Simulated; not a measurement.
# GeSb4Se: a trial structure relaxed

The task: take a trial cell of GeSb4Se to zero force and stress.

Program: an electronic-structure code. Level of theory: DFT PBE, scalar-relativistic, plane waves, PAW. These are calculated values, not measurements.

## 1. The starting structure

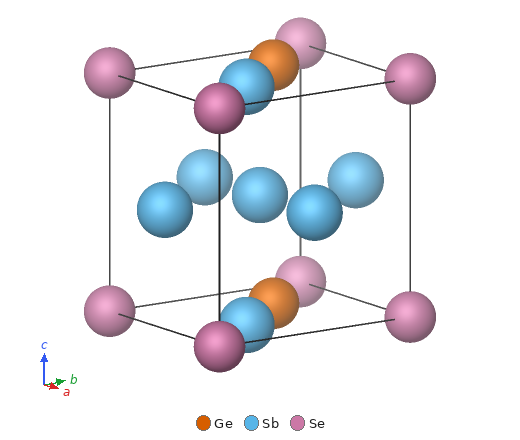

Start, viewed slightly off an axis; germanium orange, antimony blue, selenium pink. Atoms on the faces are drawn again on the opposite ones.

Coordinates:

```
CELL_PARAMETERS angstrom
6.28035 0.00000 0.00000
-3.14018 5.43895 0.00000
0.00000 0.00000 4.95408
ATOMIC_POSITIONS crystal
Ge 0.33333 0.66667 0.00000
Sb 0.66667 0.33333 0.00000
Sb 0.99856 0.49928 0.50000
Sb 0.50072 0.49928 0.50000
Sb 0.50072 0.00144 0.50000
Se 0.00000 0.00000 0.00000
```

The cell is invented: species swapped into a database cell of TmAlCu4 (P-6m2, No. 187), with Se on the Tm sites, Ge on the Al sites and Sb on the Cu sites. Its size is a rough estimate.

## 2. A first look at the guess

input.yaml

```yaml
crystal:
  lattice:
    - [6.28035296, 0.0, 0.0]
    - [-3.14017648, 5.43894521, 0.0]
    - [0.0, 0.0, 4.95407942]
  atoms:
    - { symbol: Ge, position: [0.33333333, 0.66666667, 0.0] }
    - { symbol: Sb, position: [0.66666667, 0.33333333, 0.0] }
    - { symbol: Sb, position: [0.99856299, 0.4992815, 0.5] }
    - { symbol: Sb, position: [0.5007185, 0.4992815, 0.5] }
    - { symbol: Sb, position: [0.5007185, 0.00143701, 0.5] }
    - { symbol: Se, position: [0.0, 0.0, 0.0] }
basis:
  ecutwfc: 420
kpoints:
  mp_grid: { grid: [3, 3, 4] }
hamiltonian:
  xc: pbe
scf:
  occupations: { method: gaussian, width: 0.1 }
  lower_state_search: "off"
output:
  forces: true
  stress: true
  eigenvalues: true
```

Command:

```console
$ dft run input.yaml --threads 1 --pin off --max-ram 2560MiB --backend cpu --events-out ev --progress --plain --runs-dir out
```

The program printed:

```text
Warning: RAYON_NUM_THREADS=1 ignored (pool sized by the plan → 1); use --threads N
Engine: dft, x86_64-unknown-linux-gnu
Pseudopotentials: kind: paw
Pseudopotential: Ge, paw, valence charge 14, recommended cutoff 420 eV (normal), Ge.paw
Pseudopotential: Sb, paw, valence charge 15, recommended cutoff 420 eV (normal), Sb.paw
Pseudopotential: Se, paw, valence charge 16, recommended cutoff 420 eV (normal), Se.paw
Functional definition: PBE
  parameter kappa = 0.804
  parameter beta = 0.06672455060314922
  exchange = pbe_x(kappa = kappa, mu = beta*pi^2/3)
  correlation = pbe_c(beta = beta)
Crystal: 6 atoms, lattice volume = 169.224 Å³
Basis set: ecut = 420 eV, 3353 PW (Γ), exchange–correlation on 90×90×72 points (8 copies of the dense FFT grid, shifted against one another)
Bands: 54, of which v1, the nominal top of the filled ones, is band 45 counted from 1 (44 counted from 0)
Symmetry: 12 space group operations
Space group: P-6m2 (ITA 187), of the structure as read, at distance tolerance 5.5e-5 Å
k-points: 9 of 36 (time reversal used)
Non-local potential: Ge, projectors of the file, l = 0: 2, l = 1: 2, l = 2: 3, l = 3: 1
Non-local potential: Sb, projectors of the file, l = 0: 2, l = 1: 2, l = 2: 2, l = 3: 2
Non-local potential: Se, projectors of the file, l = 0: 2, l = 1: 2, l = 2: 3, l = 3: 1
PAW form: soft (Blöchl's): semilocal exchange-correlation on the pseudo side does not see the compensation charge
PAW one-centre angular grid: Ge, 590 points (default); XC on 64 Gauss nodes
PAW one-centre angular grid: Sb, 590 points (default); XC on 64 Gauss nodes
PAW one-centre angular grid: Se, 590 points (default); XC on 64 Gauss nodes
Initial density: superposition of atomic densities (neutral atoms: chi_scale 0, normalization atom), corrected by the library's trained network
Initial wavefunctions: pseudopotential atomic-orbital guess
Functional: x = pbe(κ = 0.804, μ = 0.2195149727645171), c = pbe(β = 0.06672455060314922)
SCF iter   1: F=—  HF=-35699.288162 eV  |F-HF|=—  |Δ(HF+E_count)|=         —  Δρ=6.25e-3  dr2=1.86e-1  ethr=1.77e-3  ⟨swp⟩=8.4  Hψ=1955  notcnv=0
preconditioner: auto → LDOS  [metal: Δε(μ)=0.071 eV  Ē_g=7.671 eV  σ=0.100 eV  W_gap=0.38  n_scr=44 (ndim 8)  ℏωp=15.6 eV  f_vac=0.018  D(μ)=3.83/eV (n_scr^D=26)  β→1.0]
SCF iter   2: F=—  HF=-35699.263390 eV  |F-HF|=—  |Δ(HF+E_count)|=   2.48e-2  Δρ=3.04e-3  dr2=2.62e-2  ethr=2.07e-4  ⟨swp⟩=2.0  Hψ=632  notcnv=0  defer=4
SCF iter   3: F=—  HF=-35699.259820 eV  |F-HF|=—  |Δ(HF+E_count)|=   3.57e-3  Δρ=9.76e-4  dr2=5.49e-3  ethr=2.91e-5  ⟨swp⟩=2.0  Hψ=585  notcnv=0  defer=4
SCF iter   4: F=—  HF=-35699.259207 eV  |F-HF|=—  |Δ(HF+E_count)|=   6.13e-4  Δρ=2.66e-4  dr2=2.88e-4  ethr=6.10e-6  ⟨swp⟩=2.0  Hψ=477  notcnv=0  defer=4
SCF iter   5: F=—  HF=-35699.259162 eV  |F-HF|=—  |Δ(HF+E_count)|=   4.52e-5  Δρ=7.69e-5  dr2=2.13e-5  ethr=3.20e-7  ⟨swp⟩=3.0  Hψ=873  notcnv=0  defer=4
SCF iter   6: F=—  HF=-35699.259145 eV  |F-HF|=—  |Δ(HF+E_count)|=   1.69e-5  Δρ=1.90e-5  dr2=1.24e-6  ethr=2.37e-8  ⟨swp⟩=2.0  Hψ=774  notcnv=0  defer=4
SCF iter   7: F=—  HF=-35699.259145 eV  |F-HF|=—  |Δ(HF+E_count)|=   1.28e-7  Δρ=7.00e-6  dr2=1.61e-7  ethr=1.38e-9  ⟨swp⟩=2.2  Hψ=781  notcnv=0  defer=4
SCF iter   8: F=-35699.259145 eV  HF=-35699.259145 eV  |F-HF|=6.69e-10  |Δ(HF+E_count)|=   1.41e-8  Δρ=1.67e-6  dr2=6.58e-9  ethr=1.11e-10  ⟨swp⟩=9.0  Hψ=1892  notcnv=0
SCF 1 converged in 8 iterations: F = -35699.259145 eV  dr2 = 6.58e-9
SCF converged after 8 iterations
Free energy (F): -35699.259145 eV
Harris-Foulkes:  -35699.259145 eV  (|F-HF|=6.69e-10)
Internal energy: -35699.237849 eV  (E = F + TS)
E sigma→0 (E₀):  -35699.248497 eV
Entropy (-TS):   -0.021296 eV (-3.549 meV/atom)
Fermi energy:    9.227308 eV
--- Per-component energies (eV) ---
  E_band       = -1222.818730
  E_kinetic    = 1051.741348
  E_local      = -11242.500208  (includes V_loc(G=0)·N_el)
  E_nonlocal   = 1265.263593
  E_hartree    = 5152.667715
  E_xc         = -731.468416
  E_vxc        = -544.634813  (∫ρ·V_xc dr)
  E_paw        = -22225.053542  (= ΣΔE_a)
  E_vpaw       = -2058.022330  (= ΣTr[D̂ρ^β])
  E_aug_tail   = -0.000293  (compensation charges beyond the density's cutoff)
  E_ewald      = -8969.888046
  E_smearing   = -0.021296  (= −TS)
  E_closure    = 0.000000  (closes the sum)
  Σ components = -35699.259145   (vs F -35699.259145, Δ=0.00e0)
--- Forces (eV/Å), atoms counted from 1 ---
  atom   1  Ge     0.00000000    -0.00000000    -0.00000000
  atom   2  Sb    -0.00000000     0.00000000     0.00000000
  atom   3  Sb     0.24719104     0.14271581    -0.00000000
  atom   4  Sb    -0.24719104     0.14271581     0.00000000
  atom   5  Sb    -0.00000000    -0.28543162     0.00000000
  atom   6  Se     0.00000000    -0.00000000     0.00000000
  max |Σ_I F_I| component: 4.97e-17 eV/Å
--- Stress (GPa, compression-positive) ---
       -1.665900       0.000000       0.000000
        0.000000      -1.665900       0.000000
        0.000000       0.000000       5.576523
  P = ⅓ Tr σ = 0.7482 GPa (7.482 kbar)
--- Band table (eV; the first three rows and the last of 9) ---
  k-point 0: bands = ["-37.5505", "-37.5505", "-37.5157", "-37.5157", "-37.5036", "-20.3503", "-20.3415", "-20.3415", "-20.2869", "-20.2869", "-20.2498", "-20.2498", "-20.2452", "-20.1854", "-20.1656", "-20.1656", "-20.1575", "-20.1439", "-20.1439", "-20.1247", "-20.1016", "-20.1016", "-20.0995", "-20.0824", "-20.0824", "-15.8612", "-15.8608", "-15.8608", "-15.8573", "-15.8573", "-3.7576", "-1.8866", "0.0993", "0.7544", "0.7544", "2.2492", "3.9415", "5.1167", "5.1167", "5.8544", "7.9512", "8.6168", "8.6168", "8.6975", "8.6975", "8.7541", "8.8019", "8.8019", "11.2943", "11.2943", "12.6105", "12.6976", "14.2922", "14.2922"]
  k-point 1: bands = ["-37.5505", "-37.5505", "-37.5157", "-37.5157", "-37.5036", "-20.3539", "-20.3365", "-20.3365", "-20.2832", "-20.2832", "-20.2599", "-20.2527", "-20.2527", "-20.1672", "-20.1649", "-20.1649", "-20.1564", "-20.1466", "-20.1466", "-20.1248", "-20.1101", "-20.1101", "-20.0995", "-20.0775", "-20.0775", "-15.8611", "-15.8611", "-15.8605", "-15.8573", "-15.8573", "-3.4169", "-1.9530", "0.0616", "0.8328", "0.9463", "0.9463", "3.9906", "5.4361", "5.4361", "6.2814", "6.2814", "6.6112", "8.0210", "8.0210", "8.2795", "10.4311", "11.1781", "11.1781", "11.8788", "11.8788", "12.7835", "13.4956", "13.8595", "13.8595"]
  k-point 2: bands = ["-37.5505", "-37.5505", "-37.5157", "-37.5157", "-37.5036", "-20.3579", "-20.3313", "-20.3313", "-20.2784", "-20.2784", "-20.2691", "-20.2567", "-20.2567", "-20.1603", "-20.1603", "-20.1578", "-20.1550", "-20.1550", "-20.1515", "-20.1249", "-20.1152", "-20.1152", "-20.0995", "-20.0748", "-20.0748", "-15.8615", "-15.8615", "-15.8597", "-15.8573", "-15.8573", "-2.6319", "-2.4271", "-0.7642", "1.1808", "1.1808", "1.3358", "2.5461", "5.2409", "5.2409", "6.1256", "6.1256", "7.0129", "7.0129", "7.9027", "10.3858", "10.5957", "11.3578", "11.3578", "12.8752", "12.9316", "13.3929", "13.3929", "14.1342", "14.1342"]
  k-point 8: bands = ["-37.5505", "-37.5505", "-37.5157", "-37.5157", "-37.5036", "-20.3539", "-20.3329", "-20.3318", "-20.2789", "-20.2788", "-20.2367", "-20.2196", "-20.2132", "-20.1775", "-20.1736", "-20.1621", "-20.1575", "-20.1445", "-20.1391", "-20.1291", "-20.1266", "-20.1253", "-20.1244", "-20.1085", "-20.0914", "-15.8615", "-15.8615", "-15.8597", "-15.8573", "-15.8573", "-2.1540", "-1.6583", "-1.3108", "-0.8004", "0.3704", "0.8337", "5.2243", "6.0247", "6.1251", "6.4744", "6.6478", "7.0056", "9.2369", "9.4252", "9.7128", "9.9960", "10.0317", "10.6373", "10.6997", "12.0285", "12.0699", "12.2410", "12.4216", "12.9413"]
```

Run time: 7.9 s. Hardware: 1 thread of Intel Xeon at 2.70GHz, shared host; peak memory 0.45 GiB.

The probe gives pressure 0.7 GPa, largest force 0.29 eV/Å, gap on this mesh none (metal). The relaxation goes to the converged mesh at once.

(Continued in part 2 of 2.)
